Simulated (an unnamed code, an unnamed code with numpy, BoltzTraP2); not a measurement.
# MoSe2: deformation potentials from strained cells

Wanted: volume and shear deformation potentials of MoSe2, with elastic constants from the same runs.

Calculated with the unnamed code; DFT PBE, scalar-relativistic, plane waves, PAW.

This is a report of a sequence of runs, with most program output left out.

The database entry behind the starting cell has ideal inner coordinates that were not refined, so it need not match the best structure at ambient conditions.

### Step 1. Starting point

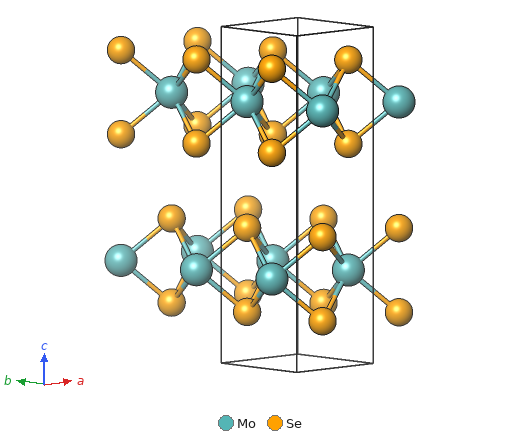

The cell as given, from a free direction (molybdenum teal, selenium orange). 2×3×1 cells are drawn.

### Step 2. The cell as tabulated

The cell keeps its given size, so that the results do not carry the functional's error in volume. The ions relax in it.

File input.yaml:

```yaml
crystal:
  lattice:
    - [3.288, 0.0, 0.0]
    - [-1.644, 2.847492, 0.0]
    - [0.0, 0.0, 12.9]
  atoms:
    - { symbol: Mo, position: [0.333333, 0.666667, 0.25] }
    - { symbol: Mo, position: [0.666667, 0.333333, 0.75] }
    - { symbol: Se, position: [0.333333, 0.666667, 0.625] }
    - { symbol: Se, position: [0.666667, 0.333333, 0.125] }
    - { symbol: Se, position: [0.333333, 0.666667, 0.875] }
    - { symbol: Se, position: [0.666667, 0.333333, 0.375] }
kpoints:
  mp_grid: { grid: [9, 9, 2] }
hamiltonian:
  xc: pbe
scf:
  occupations: { method: gaussian, width: 0.02 }
output:
  forces: true
  stress: true
  eigenvalues: true
  populations: true
relax:
  adjacent_minimum: "off"
  f_tol: 0.001
  max_steps: 60
```

The run is started by

```bash
$ dft run input.yaml --threads 4 --pin off --max-ram 9216MiB --backend cpu --events-out ev --progress --plain --runs-dir out
```

Wall time 10 s (4 threads of Arm Neoverse V2, shared host); peak memory 0.62 GiB; 40 s of CPU time.

The steps of the relaxation:

| step | energy less that of the first step (eV) | largest force component (eV/Å) |
| --- | --- | --- |
| 1 | 0.0000 | 1.1024 |
| 2 | -0.0052 | 0.9757 |
| 3 | -0.1294 | 0.0088 |
| 4 | -0.1294 | 0.0089 |
| 5 | -0.1294 | 0.0004 |
| 6 | -0.1294 | 0.0004 |

Forces are held to the 24 operations that the run works with; a distortion that breaks them can't arise in this run.

The atoms that moved most (Å):

| atom | dx | dy | dz | length |
| --- | --- | --- | --- | --- |
| Se5 | 0.000 | 0.000 | 0.060 | 0.060 |
| Se3 | 0.000 | 0.000 | -0.060 | 0.060 |
| Se4 | 0.000 | 0.000 | -0.060 | 0.060 |
| Se6 | 0.000 | 0.000 | 0.060 | 0.060 |

Numbers from this step:

```
free energy                         : -31792.3487 eV
pressure                            : 2.930 GPa
energy per atom                     : -5298.7248 eV
volume per atom                     : 20.13 Å³
VBM k                               : 0, 0, 0
CBM k                               : 0.1111, 0.2222, 0
gap on the ground-state mesh        : 0.9140 eV
direct gap on the ground-state mesh : 1.442 eV
```

The relaxation ends 22 meV an atom lower, with a largest force component of 3.9e-4 eV/Å.

### Step 3. Curvature at the band edges

Central differences along 13 directions give the curvature at each extremum. Two step lengths are used, which the caption names.

File input.yaml:

```yaml
crystal:
  lattice:
    - [3.2880002727, 0.0, 0.0]
    - [-1.6440001364, 2.8474917638, 0.0]
    - [0.0, 0.0, 12.9]
  atoms:
    - { symbol: Mo, position: [0.3333333333, 0.6666666667, 0.25] }
    - { symbol: Mo, position: [0.6666666667, 0.3333333333, 0.75] }
    - { symbol: Se, position: [0.3333333333, 0.6666666667, 0.6203337888] }
    - { symbol: Se, position: [0.6666666667, 0.3333333333, 0.1203337888] }
    - { symbol: Se, position: [0.3333333333, 0.6666666667, 0.8796662112] }
    - { symbol: Se, position: [0.6666666667, 0.3333333333, 0.3796662112] }
kpoints:
  mp_grid: { grid: [9, 9, 2] }
hamiltonian:
  xc: pbe
scf:
  occupations: { method: gaussian, width: 0.01 }
  n_extra_bands: 12
output:
  eigenvalues: true
  eigenstates:
    kpoints:
      - [0.183662871, 0.183662871, 0.0]
      - [0.187849283, 0.181569665, 0.0]
      - [0.183662871, 0.18728841, 0.0]
      - [0.183662871, 0.183662871, 0.01642479]
      - [0.186623111, 0.184746394, 0.0]
      - [0.186623111, 0.179619107, 0.0]
      - [0.186623111, 0.182182751, 0.01161408]
      - [0.186623111, 0.182182751, -0.01161408]
      [... 204 more points cut here ...]
checkpoint:
  read: start.run
  write: ck
  compress: false
  write_wavefunctions: false
  write_every: 100000
```

It took 13 s on 4 threads; peak memory 0.96 GiB.

This step gave:

```
gap                             : 0.8065 eV
least direct gap at the extrema : 1.442 eV
```

Principal masses from central differences at 0.008 and 0.03 1/Å; none where several bands meet, where no mass tensor could be fitted or where the gap at the point is too small for a parabola. Band extrema:

| band | point | k1 | k2 | k3 | valleys in the zone | degeneracy | E - E_VBM (eV) | direct gap there (eV) | m1 (m_e) | m2 (m_e) | m3 (m_e) | DOS mass of one valley (m_e) | conductivity mass (m_e) | non-parabolicity (1/eV) |
| --- | --- | --- | --- | --- | --- | --- | --- | --- | --- | --- | --- | --- | --- | --- |
| conduction | Γ-K 0.55 | 0.1837 | 0.1837 | 0 | 6 | 1 | 0.8065 | 1.838 | 0.482 | 0.495 | 0.703 | 0.552 | 0.544 | - |
| conduction | K | 0.3333 | 0.3333 | 0 | 2 | 2 | 1.174 | 1.442 | - | - | - | - | - | - |
| valence | Γ | 0 | 0 | 0 | 1 | 1 | 0 | 2.487 | 0.811 | 0.811 | 1.47 | 0.988 | 0.953 | - |
| valence | K | 0.3333 | 0.3333 | 0 | 2 | 1 | -0.2678 | 1.442 | 0.641 | 0.641 | 1.26 | 0.804 | 0.767 | - |

The refined gap is 0.806 eV, 108 meV under the value on the ground-state mesh, which misses an extremum.

### Step 4. Strained cell: uniform, +0.5 %

Uniform scaling of the cell gives the volume potentials and the stiffness against it.

The cell differs from the one that the last finished run ended in (a 3.288 → 3.304 Å, b 3.288 → 3.304 Å, c 12.900 → 12.964 Å).

File input.yaml:

```yaml
crystal:
  lattice:
    - [3.3044402741, 0.0, 0.0]
    - [-1.652220137, 2.8617292226, 0.0]
    - [0.0, 0.0, 12.9645]
  atoms:
    - { symbol: Mo, position: [0.3333333333, 0.6666666667, 0.25] }
    - { symbol: Mo, position: [0.6666666667, 0.3333333333, 0.75] }
    - { symbol: Se, position: [0.3333333333, 0.6666666667, 0.6203337888] }
    - { symbol: Se, position: [0.6666666667, 0.3333333333, 0.1203337888] }
    - { symbol: Se, position: [0.3333333333, 0.6666666667, 0.8796662112] }
    - { symbol: Se, position: [0.6666666667, 0.3333333333, 0.3796662112] }
kpoints:
  mp_grid: { grid: [9, 9, 2] }
hamiltonian:
  xc: pbe
scf:
  occupations: { method: gaussian, width: 0.01 }
  n_extra_bands: 9
output:
  forces: true
  stress: true
  eigenvalues: true
  eigenstates:
    kpoints:
      - [-0.367325742, 0.183662871, 0.0]
      - [-0.183662871, -0.183662871, 0.0]
      - [-0.183662871, 0.367325742, 0.0]
      - [0.333333333, 0.333333333, 0.0]
      - [0.0, 0.0, 0.0]
  write_potential: true
  volumetric_format: npy
relax:
  adjacent_minimum: "off"
  f_tol: 0.002
  max_steps: 30
```

Run time: 9.8 s. Hardware: 4 threads; peak memory 0.61 GiB.

The steps of the relaxation:

| step | energy less that of the first step (eV) | largest force component (eV/Å) |
| --- | --- | --- |
| 1 | 0.0000 | 0.2174 |
| 2 | 0.0039 | 0.2888 |
| 3 | -0.0057 | 0.0037 |
| 4 | -0.0057 | 0.0023 |
| 5 | -0.0057 | 0.0000 |

Relaxation step 2 was tried and not accepted.

Forces are held to the 24 operations that the run works with; a distortion that breaks them can't arise in this run.

The atoms that moved most (Å):

| atom | dx | dy | dz | length |
| --- | --- | --- | --- | --- |
| Se3 | 0.000 | 0.000 | 0.013 | 0.013 |
| Se4 | 0.000 | 0.000 | 0.013 | 0.013 |
| Se6 | 0.000 | 0.000 | -0.013 | 0.013 |
| Se5 | 0.000 | 0.000 | -0.013 | 0.013 |

Final coordinates:

```
Mo Se
1.0
     3.30444    0.00000    0.00000
    -1.65222    2.86173    0.00000
     0.00000    0.00000   12.96450
Mo Se
2 4
Direct
  0.33333 0.66667 0.25000
  0.66667 0.33333 0.75000
  0.33333 0.66667 0.62135
  0.66667 0.33333 0.12135
  0.33333 0.66667 0.87865
  0.66667 0.33333 0.37865
```

From the run's Fermi level; bands 1 to 46 are filled. Levels at the listed points:

| k1 | k2 | k3 | band 44 (eV) | band 45 (eV) | band 46 (eV) | band 47 (eV) | band 48 (eV) | band 49 (eV) |
| --- | --- | --- | --- | --- | --- | --- | --- | --- |
| -0.3673 | 0.1837 | 0 | -1.942 | -1.563 | -1.52 | 0.3642 | 1.198 | 1.26 |
| -0.1837 | -0.1837 | 0 | -1.942 | -1.563 | -1.52 | 0.3642 | 1.198 | 1.26 |
| -0.1837 | 0.3673 | 0 | -1.942 | -1.563 | -1.52 | 0.3642 | 1.198 | 1.26 |
| 0.3333 | 0.3333 | 0 | -2.829 | -0.9474 | -0.7548 | 0.6454 | 0.6454 | 1.203 |
| 0 | 0 | 0 | -1.518 | -1.249 | -0.4648 | 1.975 | 1.975 | 2.042 |

The pressure is 1.98 GPa.

### Step 5. Strained cell: uniform, -0.5 %

The opposite sign, so that central differences cancel the even orders.

The cell differs from the one that the last finished run ended in (a 3.304 → 3.272 Å, b 3.304 → 3.272 Å, c 12.964 → 12.835 Å).

input.yaml, as its differences from that of step 4:

```diff
@@ -2,5 +2,5 @@
   lattice:
-    - [3.3044402741, 0.0, 0.0]
-    - [-1.652220137, 2.8617292226, 0.0]
-    - [0.0, 0.0, 12.9645]
+    - [3.2715602714, 0.0, 0.0]
+    - [-1.6357801357, 2.833254305, 0.0]
+    - [0.0, 0.0, 12.8355]
   atoms:
```

The job ended after 8.5 s (4 threads; peak memory 0.6 GiB).

The steps of the relaxation:

| step | energy less that of the first step (eV) | largest force component (eV/Å) |
| --- | --- | --- |
| 1 | 0.0000 | 0.2276 |
| 2 | 0.0015 | 0.2497 |
| 3 | -0.0059 | 0.0035 |
| 4 | -0.0059 | 0.0000 |

Relaxation step 2 was tried and not accepted.

The run keeps the 24 symmetry operations that it works with, so distortions that break them were not tested.

The atoms that moved most (Å):

| atom | dx | dy | dz | length |
| --- | --- | --- | --- | --- |
| Se5 | 0.000 | 0.000 | 0.013 | 0.013 |
| Se6 | 0.000 | 0.000 | 0.013 | 0.013 |
| Se4 | 0.000 | 0.000 | -0.013 | 0.013 |
| Se3 | 0.000 | 0.000 | -0.013 | 0.013 |

Final coordinates:

```
Mo Se
1.0
     3.27156    0.00000    0.00000
    -1.63578    2.83325    0.00000
     0.00000    0.00000   12.83550
Mo Se
2 4
Direct
  0.33333 0.66667 0.25000
  0.66667 0.33333 0.75000
  0.33333 0.66667 0.61932
  0.66667 0.33333 0.11932
  0.33333 0.66667 0.88068
  0.66667 0.33333 0.38068
```

From the run's Fermi level; bands 1 to 46 are filled. Levels at the listed points:

| k1 | k2 | k3 | band 44 (eV) | band 45 (eV) | band 46 (eV) | band 47 (eV) | band 48 (eV) | band 49 (eV) |
| --- | --- | --- | --- | --- | --- | --- | --- | --- |
| -0.3673 | 0.1837 | 0 | -1.932 | -1.533 | -1.455 | 0.3341 | 1.281 | 1.316 |
| -0.1837 | -0.1837 | 0 | -1.932 | -1.533 | -1.455 | 0.3341 | 1.281 | 1.316 |
| -0.1837 | 0.3673 | 0 | -1.932 | -1.533 | -1.455 | 0.3341 | 1.281 | 1.316 |
| 0.3333 | 0.3333 | 0 | -2.831 | -0.9242 | -0.6953 | 0.7883 | 0.7883 | 1.126 |
| 0 | 0 | 0 | -1.613 | -1.187 | -0.4483 | 2.086 | 2.086 | 2.168 |

The pressure is 3.95 GPa.

First to last step the energy falls by 0.006 eV; the largest move, 0.013 Å, is that of Se5 and 3 other atoms alike.

### Step 6. Strained cell: along x, +0.5 %

A stretch along x gives the potentials and stresses for that axis.

The cell differs from the one that the last finished run ended in (a 3.272 → 3.304 Å, b 3.272 → 3.292 Å, c 12.835 → 12.900 Å).

input.yaml, as its differences from that of step 5:

```diff
@@ -2,5 +2,5 @@
   lattice:
-    - [3.2715602714, 0.0, 0.0]
-    - [-1.6357801357, 2.833254305, 0.0]
-    - [0.0, 0.0, 12.8355]
+    - [3.3044402741, 0.0, 0.0]
+    - [-1.652220137, 2.8474917638, 0.0]
+    - [0.0, 0.0, 12.9]
   atoms:
```

The job ended after 16 s (4 threads; peak memory 0.7 GiB).

Hardly anything moved in the relaxation; the energy changed by under 0.2 meV an atom.

From the run's Fermi level; bands 1 to 46 are filled. Levels at the listed points:

| k1 | k2 | k3 | band 44 (eV) | band 45 (eV) | band 46 (eV) | band 47 (eV) | band 48 (eV) | band 49 (eV) |
| --- | --- | --- | --- | --- | --- | --- | --- | --- |
| -0.3673 | 0.1837 | 0 | -1.954 | -1.547 | -1.493 | 0.3541 | 1.22 | 1.278 |
| -0.1837 | -0.1837 | 0 | -1.944 | -1.566 | -1.515 | 0.3505 | 1.221 | 1.261 |
| -0.1837 | 0.3673 | 0 | -1.944 | -1.566 | -1.515 | 0.3505 | 1.221 | 1.261 |
| 0.3333 | 0.3333 | 0 | -2.821 | -0.9467 | -0.7411 | 0.6769 | 0.6778 | 1.173 |
| 0 | 0 | 0 | -1.544 | -1.212 | -0.4535 | 1.984 | 2.012 | 2.058 |

### Step 7. Strained cell: along x, -0.5 %

The same strain reversed: the difference of the two runs gives the linear term.

The cell differs from the one that the last finished run ended in (a 3.304 → 3.272 Å, b 3.292 → 3.284 Å, γ 120.1 → 119.9°).

input.yaml, as its differences from that of step 6:

```diff
@@ -2,4 +2,4 @@
   lattice:
-    - [3.3044402741, 0.0, 0.0]
-    - [-1.652220137, 2.8474917638, 0.0]
+    - [3.2715602714, 0.0, 0.0]
+    - [-1.6357801357, 2.8474917638, 0.0]
     - [0.0, 0.0, 12.9]
```

Run time: 15 s. Hardware: 4 threads; peak memory 0.69 GiB.

Hardly anything moved in the relaxation; the energy changed by under 0.2 meV an atom.

From the run's Fermi level; bands 1 to 46 are filled. Levels at the listed points:

| k1 | k2 | k3 | band 44 (eV) | band 45 (eV) | band 46 (eV) | band 47 (eV) | band 48 (eV) | band 49 (eV) |
| --- | --- | --- | --- | --- | --- | --- | --- | --- |
| -0.3673 | 0.1837 | 0 | -1.935 | -1.546 | -1.481 | 0.3481 | 1.261 | 1.294 |
| -0.1837 | -0.1837 | 0 | -1.937 | -1.527 | -1.458 | 0.3518 | 1.261 | 1.319 |
| -0.1837 | 0.3673 | 0 | -1.937 | -1.527 | -1.458 | 0.3518 | 1.261 | 1.319 |
| 0.3333 | 0.3333 | 0 | -2.827 | -0.92 | -0.7055 | 0.7589 | 0.76 | 1.161 |
| 0 | 0 | 0 | -1.582 | -1.223 | -0.4578 | 2.052 | 2.081 | 2.128 |

### Step 8. Strained cell: along z, +0.5 %

A stretch along z gives the potentials and stresses for that axis.

The cell differs from the one that the last finished run ended in (a 3.272 → 3.288 Å, c 12.900 → 12.964 Å; other edges change by under 0.2 %).

input.yaml, as its differences from that of step 7:

```diff
@@ -2,5 +2,5 @@
   lattice:
-    - [3.2715602714, 0.0, 0.0]
-    - [-1.6357801357, 2.8474917638, 0.0]
-    - [0.0, 0.0, 12.9]
+    - [3.2880002727, 0.0, 0.0]
+    - [-1.6440001364, 2.8474917638, 0.0]
+    - [0.0, 0.0, 12.9645]
   atoms:
```

The job ended after 8.2 s (4 threads; peak memory 0.61 GiB).

From the run's Fermi level; bands 1 to 46 are filled. Levels at the listed points:

| k1 | k2 | k3 | band 44 (eV) | band 45 (eV) | band 46 (eV) | band 47 (eV) | band 48 (eV) | band 49 (eV) |
| --- | --- | --- | --- | --- | --- | --- | --- | --- |
| -0.3673 | 0.1837 | 0 | -1.935 | -1.538 | -1.479 | 0.3636 | 1.238 | 1.301 |
| -0.1837 | -0.1837 | 0 | -1.935 | -1.538 | -1.479 | 0.3636 | 1.238 | 1.301 |
| -0.1837 | 0.3673 | 0 | -1.935 | -1.538 | -1.479 | 0.3636 | 1.238 | 1.301 |
| 0.3333 | 0.3333 | 0 | -2.837 | -0.9205 | -0.7195 | 0.7267 | 0.7267 | 1.192 |
| 0 | 0 | 0 | -1.555 | -1.261 | -0.4694 | 2.043 | 2.043 | 2.112 |

The relaxation ends 0.3 meV an atom lower, with a largest force component of 0.0012 eV/Å.

### Step 9. Strained cell: along z, -0.5 %

The cell differs from the one that the last finished run ended in (c 12.964 → 12.835 Å).

input.yaml, as its differences from that of step 8:

```diff
@@ -4,3 +4,3 @@
     - [-1.6440001364, 2.8474917638, 0.0]
-    - [0.0, 0.0, 12.9645]
+    - [0.0, 0.0, 12.8355]
   atoms:
```

The job ended after 7.9 s (4 threads; peak memory 0.61 GiB; 30 s of CPU time).

From the run's Fermi level; bands 1 to 46 are filled. Levels at the listed points:

| k1 | k2 | k3 | band 44 (eV) | band 45 (eV) | band 46 (eV) | band 47 (eV) | band 48 (eV) | band 49 (eV) |
| --- | --- | --- | --- | --- | --- | --- | --- | --- |
| -0.3673 | 0.1837 | 0 | -1.948 | -1.56 | -1.499 | 0.3357 | 1.241 | 1.275 |
| -0.1837 | -0.1837 | 0 | -1.948 | -1.56 | -1.499 | 0.3357 | 1.241 | 1.275 |
| -0.1837 | 0.3673 | 0 | -1.948 | -1.56 | -1.499 | 0.3357 | 1.241 | 1.275 |
| 0.3333 | 0.3333 | 0 | -2.824 | -0.9504 | -0.7308 | 0.7059 | 0.7059 | 1.139 |
| 0 | 0 | 0 | -1.574 | -1.176 | -0.4442 | 2.017 | 2.017 | 2.096 |

The relaxation ends 0.3 meV an atom lower, with a largest force component of 0.0011 eV/Å.

### Step 10. Deformation potentials

Levels of different cells share no zero. Differences between bands need none; single edges are taken against the potential at the nuclei and a deep semicore band.

This step: DFT PBE, scalar-relativistic, plane waves, PAW (unnamed code with numpy post-processing).

Numbers from this step:

| Property | Result |
| --- | --- |
| modulus for uniform scaling (Voigt) | 65.5 GPa |
| conduction volume potential | 3.209 eV, from the deepest semicore band |
| valence volume potential | 1.656 eV, from the deepest semicore band |
| longitudinal constants | 185.3, 185.3, 59 GPa, along x, y and z of the run's Cartesian frame, ions relaxed |
| effective acoustic potentials | 3.11, 4.32 eV, electrons and holes, as the scattering model takes them: the volume part, with a shear part where a uniaxial potential or b and d were obtained; below cubic symmetry the r.m.s. over the strain directions that were run, each counted once |
| bulk modulus | 46.4 GPa |
| volume deformation potential of the gap | 1.553 eV, dE_gap/dlnV |
| pressure coefficient of the gap | -78.1 meV/GPa |

Central differences at +-0.005; hydro per unit volume strain; mean over a degenerate set; potential at the nuclei: smooth potential under a Gaussian of 0.2 Å, mean over atoms; neither reference gives absolute potentials. Deformation, by row:

| strain | band | point | kx (Å⁻¹) | ky (Å⁻¹) | kz (Å⁻¹) | dE/d(strain), from the electrostatic potential at the nuclei (eV) | the same from the deepest semicore band (eV) | lowest branch less the mean (eV) | highest branch less the mean (eV) |
| --- | --- | --- | --- | --- | --- | --- | --- | --- | --- |
| hydro | conduction | Γ-K 0.55 | -0.702 | 0 | 0 | 2.307 | 3.209 | - | - |
| hydro | conduction | K | -1.274 | 0 | 0 | -3.461 | -2.559 | 0 | 0 |
| hydro | valence | Γ | 0 | 0 | 0 | 0.754 | 1.656 | - | - |
| xx | conduction | Γ-K 0.55 | -0.702 | 0 | 0 | 3.486 | 4.698 | - | - |
| xx | conduction | Γ-K 0.55 | -0.351 | -0.608 | 0 | 2.759 | 3.971 | - | - |
| xx | conduction | K | -1.274 | 0 | 0 | -5.32 | -4.109 | -0.095 | 0.095 |
| xx | valence | Γ | 0 | 0 | 0 | 3.327 | 4.538 | - | - |
| zz | conduction | Γ-K 0.55 | -0.702 | 0 | 0 | 0.942 | 1.231 | - | - |
| zz | conduction | K | -1.274 | 0 | 0 | 0.223 | 0.512 | 0 | 0 |
| zz | valence | Γ | 0 | 0 | 0 | -4.372 | -4.084 | - | - |

One per cent more volume, by uniform scaling, moves the gap of 0.81 eV by +16 meV.

### Step 11. Summary of results

| Quantity | Value |
| --- | --- |
| modulus for uniform scaling (Voigt) | 65.5 GPa |
| conduction volume potential | 3.209 eV, from the deepest semicore band |
| valence volume potential | 1.656 eV, from the deepest semicore band |
| longitudinal constants | 185.3, 185.3, 59 GPa, along x, y and z of the run's Cartesian frame, ions relaxed |
| effective acoustic potentials | 3.11, 4.32 eV, electrons and holes, as the scattering model takes them: the volume part, with a shear part where a uniaxial potential or b and d were obtained; below cubic symmetry the r.m.s. over the strain directions that were run, each counted once |
| bulk modulus | 46.4 GPa |
| volume deformation potential of the gap | 1.553 eV, dE_gap/dlnV |
| pressure coefficient of the gap | -78.1 meV/GPa |

In words: The gap changes by 1.55 eV per unit of uniform volume strain, and by -78 meV per GPa of hydrostatic pressure. Uniform shrinking of the cell narrows the gap. Pressure strains the axes unevenly, the soft one most, so the pressure coefficient follows from the strain along each axis and is not the volume potential over the bulk modulus. Differences between bands need no reference. Shifts of a single edge depend on the reference, and neither one used here is absolute. Spin–orbit coupling is left out, which can shift and split bands of the heavier elements. The cell is held at the given size, where this functional leaves a pressure of 2.9 GPa; gaps, masses and elastic constants belong to that cell. If the crystal is layered, the relaxed spacing and all that follows from it lack the dispersion forces that bind the layers. Below cubic symmetry pressure strains the axes unequally, so the pressure coefficient is built from the potentials along the axes and differs from −a/B.

[Launcher and loader lines and one remark on files are left out of these logs.]

[Logs are printed without paths, hosts, clocks, repeated set-up lines and the standing remarks that a program may print on its own settings, such as how far it seeks lower states.]

[Hosts, paths, dates, database ids (printed as entryN), source tags and the programs' standing remarks are cut or masked in the printed files.]
